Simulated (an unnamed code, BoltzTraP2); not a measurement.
# How the level of theory moves the band edges of ZnO (zincite)

Wanted: gap, extrema and masses of ZnO (zincite) under several levels of theory at one cell.

Program: the unnamed code. Level of theory: DFT PBE, scalar-relativistic, plane waves, PAW, in the first sound run; inputs show where later runs differ. Results are calculated unless marked as measured.

**What experiment says.**

“Effect of Strain and Surface Proximity on the Acceptor Grouping in ZnO” (2023, pmc:10652265) quotes from earlier work for ZnO, wurtzite (bulk crystal): band gap (experimental band gap quoted from earlier work) about 3.38 eV [literature gap quoted in the computational methods as the target for the +U parameters …].

## Step 1: Starting point

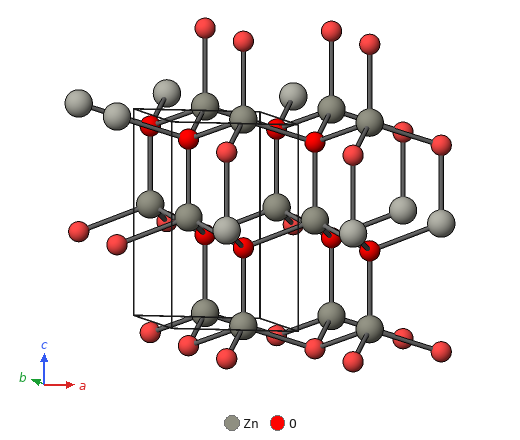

The starting structure, seen slightly off an axis (zinc grey, oxygen red). 2×2×1 cells are drawn. Some periodic images of atoms are drawn too.

## Step 2: The cell as tabulated

The cell keeps its given size, so that the results do not carry the functional's error in volume. The ions relax in it.

Input file input.yaml:

```yaml
crystal:
  lattice:
    - [3.249308, 0.0, 0.0]
    - [-1.624654, 2.813983, 0.0]
    - [0.0, 0.0, 5.205709]
  atoms:
    - { symbol: Zn, position: [0.333333, 0.666667, 0.5] }
    - { symbol: Zn, position: [0.666667, 0.333333, 0.0] }
    - { symbol: O, position: [0.666667, 0.333333, 0.37901] }
    - { symbol: O, position: [0.333333, 0.666667, 0.87901] }
kpoints:
  mp_grid: { grid: [9, 9, 6] }
hamiltonian:
  xc: pbe
scf:
  occupations: { method: gaussian, width: 0.02 }
output:
  forces: true
  stress: true
  eigenvalues: true
  populations: true
  write_density: true
  write_potential: true
  elf: true
  volumetric_format: npy
relax:
  adjacent_minimum: "off"
  f_tol: 0.001
  max_steps: 60
```

The run is started by

```sh
> dft run input.yaml --threads 4 --pin off --max-ram 9216MiB --backend cpu --events-out ev --progress --plain --runs-dir out
```

Numbers of over 12 decimals in the logs are rounded to 6 here.

The log of the run:

```text
[...]
atoms:
    - { symbol: Zn, position: [0.333333, 0.666667, 0.498984] }
    - { symbol: Zn, position: [0.666667, 0.333333, -0.00101553] }
    - { symbol: O, position: [0.666667, 0.333333, 0.380026] }
    - { symbol: O, position: [0.333333, 0.666667, 0.880026] }
--- Löwdin populations: 4 sites ---
  site symbol       q [e]
     0     Zn     10.5734
     1     Zn     10.5734
     2      O      7.2543
     3      O      7.2543
  spilling = 0.009572 (of n_electrons = 36.000000)
[key lines of the parts left out:]
SCF converged after 5 iterations
Free energy (F): -7773.667202 eV
Fermi energy:    7.626940 eV
P = ⅓ Tr σ = 4.9007 GPa (49.007 kbar)
```

Elapsed: 6.2 s, on 4 threads of Arm Neoverse V2, shared host; peak memory 0.4 GiB; 23 s of CPU time.

Step by step:

| step | energy less that of the first step (eV) | largest force component (eV/Å) |
| --- | --- | --- |
| 1 | 0.0000 | 0.0698 |
| 2 | -0.0002 | 0.0563 |
| 3 | -0.0007 | 0.0023 |
| 4 | -0.0007 | 0.0024 |
| 5 | -0.0007 | 0.0001 |

The run keeps the 12 symmetry operations that it works with, so distortions that break them were not tested.

The relaxed structure:

```xyz
4
Lattice="3.2493 0.0000 0.0000 -1.6247 2.8140 0.0000 0.0000 0.0000 5.2057" Properties=species:S:1:pos:R:3 pbc="T T T"
Zn    0.0000    1.8760    2.5976
Zn    1.6247    0.9380   -0.0053
O     1.6247    0.9380    1.9783
O     0.0000    1.8760    4.5812
```

This step gave:

```yaml
free_energy: -7773.6672 eV
pressure: 4.901 GPa
energy_per_atom: -1943.4168 eV
volume_per_atom: 11.90 Å³
vbm_k: 0, 0, 0
cbm_k: 0, 0, 0
gap_on_the_ground_state_mesh: 0.8035 eV
direct_gap_on_the_ground_state_mesh: 0.8035 eV
```

First to last step the energy falls by 0.001 eV; the largest move, 0.005 Å, is that of Zn2 and 3 other atoms alike.

## Step 3: Curvature at the band edges

The curvature is taken from levels at small steps around each extremum, in 13 directions and at two step lengths.

Input file input.yaml:

```yaml
crystal:
  lattice:
    - [3.2493078425, 0.0, 0.0]
    - [-1.6246539213, 2.8139831364, 0.0]
    - [0.0, 0.0, 5.205709]
  atoms:
    - { symbol: Zn, position: [0.3333333333, 0.6666666667, 0.4989844651] }
    - { symbol: Zn, position: [0.6666666667, 0.3333333333, -0.0010155349] }
    - { symbol: O, position: [0.6666666667, 0.3333333333, 0.3800255349] }
    - { symbol: O, position: [0.3333333333, 0.6666666667, 0.8800255349] }
kpoints:
  mp_grid: { grid: [9, 9, 6] }
hamiltonian:
  xc: pbe
scf:
  occupations: { method: gaussian, width: 0.01 }
  n_extra_bands: 10
output:
  eigenvalues: true
  eigenstates:
    kpoints:
      - [0.0, 0.0, 0.0]
      - [0.004137147, -0.002068574, 0.0]
      - [0.0, 0.003582875, 0.0]
      - [0.0, 0.0, 0.006628115]
      - [0.002925405, 0.001070772, 0.0]
      - [0.002925405, -0.003996177, 0.0]
      - [0.002925405, -0.001462702, 0.004686785]
      - [0.002925405, -0.001462702, -0.004686785]
      [... 98 more points cut here ...]
checkpoint:
  read: start.run
  write: ck
  compress: false
  write_wavefunctions: false
  write_every: 100000
```

The log of the run:

```text
Warning: checkpoint.read: basis.xc_grid differs: saved 2, current 1 (points along each axis for each point of the dense box; where the key is left out runs that use forces, runs that use the stress, dielectric runs by a finite field, finite-displacement phonons, runs of phonons.displacement_patterns under a GGA or a meta-GGA, phonons by method: dfpt, dielectric runs by the response, runs on support functions, runs on [...]
[...]
--- Band table (eV; the first three rows and the last of 48) ---
  k-point 0: bands = [... 14 lower, 6.4320, 7.1373, 7.2250, 7.2250, 8.0285, 12.4426, 15.4797, 20.0965, ... 6 higher]
  k-point 1: bands = [... 14 lower, 6.4862, 6.5855, 7.1726, 7.1726, 8.6720, 12.2118, 15.6858, 20.0991, ... 6 higher]
  k-point 2: bands = [... 14 lower, 6.6337, 6.6337, 7.0305, 7.0305, 9.6769, 11.5851, 16.3014, 18.7690, ... 6 higher]
  k-point 47: bands = [... 14 lower, 4.5278, 4.5278, 6.0041, 6.0041, 15.2475, 15.2475, 15.2611, 15.2611, ... 6 higher]
[key lines of the parts left out:]
SCF converged after 2 iterations
Free energy (F): -7773.667299 eV
Fermi energy:    7.626802 eV
```

Elapsed: 4.4 s, on 4 threads; peak memory 0.37 GiB; 15 s of CPU time.

Numbers from this step:

```
free energy                         : -7773.6673 eV
gap                                 : 0.8036 eV
gap on the ground-state mesh        : 0.8036 eV
direct gap on the ground-state mesh : 0.8036 eV
least direct gap at the extrema     : 0.8036 eV
```

Principal masses from central differences at 0.008 and 0.03 1/Å; none where several bands meet, where no mass tensor could be fitted or where the gap at the point is too small for a parabola. Band extrema:

| band | point | k1 | k2 | k3 | valleys in the zone | degeneracy | E - E_VBM (eV) | direct gap there (eV) | m1 (m_e) | m2 (m_e) | m3 (m_e) | DOS mass of one valley (m_e) | conductivity mass (m_e) | non-parabolicity (1/eV) |
| --- | --- | --- | --- | --- | --- | --- | --- | --- | --- | --- | --- | --- | --- | --- |
| conduction | Γ | 0 | 0 | 0 | 1 | 1 | 0.8036 | 0.8036 | 0.145 | 0.145 | 0.148 | 0.146 | 0.146 | - |
| valence | Γ | 0 | 0 | 0 | 1 | 2 | 0 | 0.8036 | - | - | - | - | - | - |

The refined gap is 0.804 eV, within a few meV of the value on the ground-state mesh.

## Step 4: Self-consistent run, LDA

This step: DFT LDA, scalar-relativistic, plane waves, PAW (unnamed code).

input.yaml, the sections that differ from step 3:

```yaml
hamiltonian:
  xc: lda
scf:
  occupations: { method: gaussian, width: 0.01 }
output:
  forces: true
  stress: true
  eigenvalues: true
  populations: true
# crystal, kpoints: as in step 3
# checkpoint: removed
```

The log of the run:

```text
[...]
Crystal: 4 atoms, lattice volume = 47.598 Å³
Basis set: ecut = 420 eV, 941 PW (Γ)
Bands: 22, of which v1, the nominal top of the filled ones, is band 18 counted from 1 (17 counted from 0)
Symmetry: 12 space group operations
[...]
k-points: 48 of 486 (time reversal used)
[...]
k-point 2: bands = [... 14 lower, 6.1722, 6.1722, 6.5733, 6.5733, 9.1559, 11.0213, 15.6669, 18.1020]
  k-point 47: bands = [... 14 lower, 4.0240, 4.0240, 5.5399, 5.5399, 14.6431, 14.6431, 14.6447, 14.6447]
--- Löwdin populations: 4 sites ---
  site symbol       q [e]
     0     Zn     10.5897
     1     Zn     10.5897
     2      O      7.2283
     3      O      7.2283
  spilling = 0.010111 (of n_electrons = 36.000000)
[key lines of the parts left out:]
SCF converged after 7 iterations
Free energy (F): -7603.886187 eV
Fermi energy:    7.137595 eV
P = ⅓ Tr σ = -7.0855 GPa (-70.855 kbar)
```

Elapsed: 1.5 s, on 4 threads; peak memory 0.38 GiB.

This step gave:

* free energy: -7603.8862 eV
* pressure: -7.086 GPa
* energy per atom: -1900.9715 eV
* gap on the ground-state mesh: 0.7346 eV
* direct gap on the ground-state mesh: 0.7346 eV

For the gap on the ground-state mesh, step 3 gave 0.804 eV; this run, with LDA and other band count, gives 0.735 eV.

## Step 5: Effective masses, LDA

Edit input.yaml of step 4 so:

```diff
@@ -3,3 +3,3 @@
     - [3.2493078425, 0.0, 0.0]
-    - [-1.6246539213, 2.8139831364, 0.0]
+    - [-1.6246539213, 2.8139831363, 0.0]
     - [0.0, 0.0, 5.205709]
@@ -16,6 +16,21 @@
   occupations: { method: gaussian, width: 0.01 }
+  n_extra_bands: 10
 output:
-  forces: true
-  stress: true
   eigenvalues: true
-  populations: true
+  eigenstates:
+    kpoints:
+      - [0.0, 0.0, 0.0]
+      - [0.004137147, -0.002068574, 0.0]
+      - [0.0, 0.003582875, 0.0]
+      - [0.0, 0.0, 0.006628115]
+      - [0.002925405, 0.001070772, 0.0]
+      - [0.002925405, -0.003996177, 0.0]
+      - [0.002925405, -0.001462702, 0.004686785]
+      - [0.002925405, -0.001462702, -0.004686785]
+      [... 98 more points cut here ...]
+checkpoint:
+  read: start.run
+  write: ck
+  compress: false
+  write_wavefunctions: false
+  write_every: 100000
```

The log of the run:

```text
[...]
Crystal: 4 atoms, lattice volume = 47.598 Å³
Basis set: ecut = 420 eV, 941 PW (Γ)
Bands: 28, of which v1, the nominal top of the filled ones, is band 18 counted from 1 (17 counted from 0)
Symmetry: 12 space group operations
[...]
k-points: 48 of 486 (time reversal used)
[...]
--- Band table (eV; the first three rows and the last of 48) ---
  k-point 0: bands = [... 14 lower, 5.9684, 6.6834, 6.7702, 6.7702, 7.5048, 11.8403, 14.8794, 19.4289, ... 6 higher]
  k-point 1: bands = [... 14 lower, 6.0230, 6.1151, 6.7169, 6.7169, 8.1596, 11.6222, 15.0739, 19.4330, ... 6 higher]
  k-point 2: bands = [... 14 lower, 6.1721, 6.1721, 6.5733, 6.5733, 9.1558, 11.0212, 15.6668, 18.1020, ... 6 higher]
  k-point 47: bands = [... 14 lower, 4.0239, 4.0239, 5.5398, 5.5398, 14.6430, 14.6430, 14.6447, 14.6447, ... 6 higher]
[key lines of the parts left out:]
SCF converged after 2 iterations
Free energy (F): -7603.886187 eV
Fermi energy:    7.137554 eV
```

Elapsed: 4 s, on 4 threads; peak memory 0.36 GiB; 15 s of CPU time.

Numbers from this step:

```
gap                             : 0.7346 eV
least direct gap at the extrema : 0.7346 eV
```

Principal masses from central differences at 0.008 and 0.03 1/Å; none where several bands meet, where no mass tensor could be fitted or where the gap at the point is too small for a parabola. Band extrema:

| band | point | k1 | k2 | k3 | valleys in the zone | degeneracy | E - E_VBM (eV) | direct gap there (eV) | m1 (m_e) | m2 (m_e) | m3 (m_e) | DOS mass of one valley (m_e) | conductivity mass (m_e) | non-parabolicity (1/eV) |
| --- | --- | --- | --- | --- | --- | --- | --- | --- | --- | --- | --- | --- | --- | --- |
| conduction | Γ | 0 | 0 | 0 | 1 | 1 | 0.7346 | 0.7346 | 0.135 | 0.135 | 0.139 | 0.136 | 0.136 | - |
| valence | Γ | 0 | 0 | 0 | 1 | 2 | 0 | 0.7346 | - | - | - | - | - | - |

The gap goes from 0.80 eV at the first level to 0.73 eV.

## Step 6: Ground state, PBEsol

The same cell under PBEsol, so that only the level of theory changes.

This step: DFT PBEsol, scalar-relativistic, plane waves, PAW (unnamed code).

Input file input.yaml:

```yaml
crystal:
  lattice:
    - [3.2493078425, 0.0, 0.0]
    - [-1.6246539213, 2.8139831364, 0.0]
    - [0.0, 0.0, 5.205709]
  atoms:
    - { symbol: Zn, position: [0.3333333333, 0.6666666667, 0.4989844651] }
    - { symbol: Zn, position: [0.6666666667, 0.3333333333, -0.0010155349] }
    - { symbol: O, position: [0.6666666667, 0.3333333333, 0.3800255349] }
    - { symbol: O, position: [0.3333333333, 0.6666666667, 0.8800255349] }
kpoints:
  mp_grid: { grid: [9, 9, 6] }
hamiltonian:
  xc: pbesol
scf:
  occupations: { method: gaussian, width: 0.01 }
output:
  forces: true
  stress: true
  eigenvalues: true
  populations: true
```

The log of the run:

```text
[...]
Crystal: 4 atoms, lattice volume = 47.598 Å³
Basis set: ecut = 420 eV, 941 PW (Γ), exchange–correlation on 48×48×72 points (8 copies of the dense FFT grid, shifted against one another)
Bands: 22, of which v1, the nominal top of the filled ones, is band 18 counted from 1 (17 counted from 0)
Symmetry: 12 space group operations
[...]
k-points: 48 of 486 (time reversal used)
[...]
k-point 2: bands = [... 14 lower, 6.4679, 6.4679, 6.8682, 6.8682, 9.4338, 11.3277, 16.0101, 18.4682]
  k-point 47: bands = [... 14 lower, 4.3345, 4.3345, 5.8334, 5.8334, 14.9480, 14.9480, 14.9769, 14.9769]
--- Löwdin populations: 4 sites ---
  site symbol       q [e]
     0     Zn     10.5819
     1     Zn     10.5819
     2      O      7.2378
     3      O      7.2378
  spilling = 0.010014 (of n_electrons = 36.000000)
[key lines of the parts left out:]
SCF converged after 7 iterations
Free energy (F): -7684.255096 eV
Fermi energy:    7.414293 eV
P = ⅓ Tr σ = -1.4632 GPa (-14.632 kbar)
```

It took 1.5 s on 4 threads; peak memory 0.39 GiB; 5.5 s of CPU time.

Numbers from this step:

```yaml
free_energy: -7684.2551 eV
pressure: -1.463 GPa
energy_per_atom: -1921.0638 eV
gap_on_the_ground_state_mesh: 0.6992 eV
direct_gap_on_the_ground_state_mesh: 0.6992 eV
```

Against step 4 (now PBEsol), the gap on the ground-state mesh goes from 0.735 to 0.699 eV and the pressure goes from -7.09 GPa to -1.46 GPa.

## Step 7: Effective masses, PBEsol

Against step 5, at the same geometry, the functional changes.

Edit input.yaml of step 6 so:

```diff
@@ -3,3 +3,3 @@
     - [3.2493078425, 0.0, 0.0]
-    - [-1.6246539213, 2.8139831364, 0.0]
+    - [-1.6246539213, 2.8139831363, 0.0]
     - [0.0, 0.0, 5.205709]
@@ -16,6 +16,21 @@
   occupations: { method: gaussian, width: 0.01 }
+  n_extra_bands: 10
 output:
-  forces: true
-  stress: true
   eigenvalues: true
-  populations: true
+  eigenstates:
+    kpoints:
+      - [0.0, 0.0, 0.0]
+      - [0.004137147, -0.002068574, 0.0]
+      - [0.0, 0.003582875, 0.0]
+      - [0.0, 0.0, 0.006628115]
+      - [0.002925405, 0.001070772, 0.0]
+      - [0.002925405, -0.003996177, 0.0]
+      - [0.002925405, -0.001462702, 0.004686785]
+      - [0.002925405, -0.001462702, -0.004686785]
+      [... 98 more points cut here ...]
+checkpoint:
+  read: start.run
+  write: ck
+  compress: false
+  write_wavefunctions: false
+  write_every: 100000
```

Total energies of two functionals don't compare.

The log of the run:

```text
[...]
Crystal: 4 atoms, lattice volume = 47.598 Å³
Basis set: ecut = 420 eV, 941 PW (Γ)
Bands: 28, of which v1, the nominal top of the filled ones, is band 18 counted from 1 (17 counted from 0)
Symmetry: 12 space group operations
[...]
k-points: 48 of 486 (time reversal used)
[...]
--- Band table (eV; the first three rows and the last of 48) ---
  k-point 0: bands = [... 14 lower, 6.2646, 6.9754, 7.0647, 7.0647, 7.7638, 12.1742, 15.1984, 19.8094, ... 6 higher]
  k-point 1: bands = [... 14 lower, 6.3191, 6.4023, 7.0117, 7.0117, 8.4289, 11.9469, 15.4013, 19.8112, ... 6 higher]
  k-point 2: bands = [... 14 lower, 6.4679, 6.4679, 6.8683, 6.8683, 9.4338, 11.3277, 16.0101, 18.4682, ... 6 higher]
  k-point 47: bands = [... 14 lower, 4.3345, 4.3345, 5.8335, 5.8335, 14.9480, 14.9480, 14.9769, 14.9769, ... 6 higher]
[key lines of the parts left out:]
SCF converged after 2 iterations
Free energy (F): -7684.255217 eV
Fermi energy:    7.414309 eV
```

Elapsed: 4 s, on 4 threads; peak memory 0.37 GiB.

Numbers from this step:

* free energy: -7684.2552 eV
* gap: 0.6992 eV
* least direct gap at the extrema: 0.6992 eV

Principal masses from central differences at 0.008 and 0.03 1/Å; none where several bands meet, where no mass tensor could be fitted or where the gap at the point is too small for a parabola. Band extrema:

| band | point | k1 | k2 | k3 | valleys in the zone | degeneracy | E - E_VBM (eV) | direct gap there (eV) | m1 (m_e) | m2 (m_e) | m3 (m_e) | DOS mass of one valley (m_e) | conductivity mass (m_e) | non-parabolicity (1/eV) |
| --- | --- | --- | --- | --- | --- | --- | --- | --- | --- | --- | --- | --- | --- | --- |
| conduction | Γ | 0 | 0 | 0 | 1 | 1 | 0.6992 | 0.6992 | 0.13 | 0.13 | 0.134 | 0.131 | 0.131 | - |
| valence | Γ | 0 | 0 | 0 | 1 | 2 | 0 | 0.6992 | - | - | - | - | - | - |

The gap goes from 0.80 eV at the first level to 0.70 eV.

## Step 8: Ground state, r2SCAN

The same cell under r2SCAN, with the cutoff that its files recommend.

This step: DFT r2SCAN, scalar-relativistic, plane waves, PAW (unnamed code).

Input file input.yaml:

```yaml
crystal:
  lattice:
    - [3.2493078425, 0.0, 0.0]
    - [-1.6246539213, 2.8139831364, 0.0]
    - [0.0, 0.0, 5.205709]
  atoms:
    - { symbol: Zn, position: [0.3333333333, 0.6666666667, 0.4989844651] }
    - { symbol: Zn, position: [0.6666666667, 0.3333333333, -0.0010155349] }
    - { symbol: O, position: [0.6666666667, 0.3333333333, 0.3800255349] }
    - { symbol: O, position: [0.3333333333, 0.6666666667, 0.8800255349] }
kpoints:
  mp_grid: { grid: [9, 9, 6] }
hamiltonian:
  xc: r2scan
scf:
  occupations: { method: gaussian, width: 0.01 }
output:
  forces: true
  stress: true
  eigenvalues: true
  populations: true
```

The log of the run:

```text
[...]
Crystal: 4 atoms, lattice volume = 47.598 Å³
Basis set: ecut = 500 eV, 1213 PW (Γ), exchange–correlation on 96×96×160 points (64 copies of the dense FFT grid, shifted against one another)
Bands: 22, of which v1, the nominal top of the filled ones, is band 18 counted from 1 (17 counted from 0)
Symmetry: 12 space group operations
[...]
k-point 2: bands = [... 14 lower, 6.2490, 6.2490, 6.6531, 6.6531, 9.7072, 11.7359, 16.6060, 19.1761]
  k-point 47: bands = [... 14 lower, 4.1235, 4.1235, 5.5998, 5.5998, 15.3789, 15.3789, 15.5656, 15.5656]
--- Löwdin populations: 4 sites ---
  site symbol       q [e]
     0     Zn     10.5421
     1     Zn     10.5421
     2      O      7.2906
     3      O      7.2906
  spilling = 0.009293 (of n_electrons = 36.000000)
[key lines of the parts left out:]
SCF converged after 8 iterations
Free energy (F): -7789.851266 eV
Fermi energy:    7.466902 eV
P = ⅓ Tr σ = -1.1326 GPa (-11.326 kbar)
```

The job ended after 3.6 s (4 threads; peak memory 0.48 GiB).

This step gave:

- free energy: -7789.8513 eV
- pressure: -1.133 GPa
- energy per atom: -1947.4628 eV
- gap on the ground-state mesh: 1.233 eV
- direct gap on the ground-state mesh: 1.233 eV

Against step 6 (now r2SCAN and cutoff 500 eV), the gap on the ground-state mesh goes from 0.699 to 1.23 eV and the pressure goes from -1.46 GPa to -1.13 GPa. The first move goes the expected way: in the generalised Kohn-Sham scheme the meta-GGA's τ-dependent potential widens gaps.

(Continued in part 2 of 2.)

[Launcher and loader lines and one remark on files are left out of these logs.]

[Logs are printed without paths, hosts, clocks, repeated set-up lines and the standing remarks that a program may print on its own settings, such as how far it seeks lower states.]

[Hosts, paths, dates, database ids (printed as entryN), source tags and the programs' standing remarks are cut or masked in the printed files.]
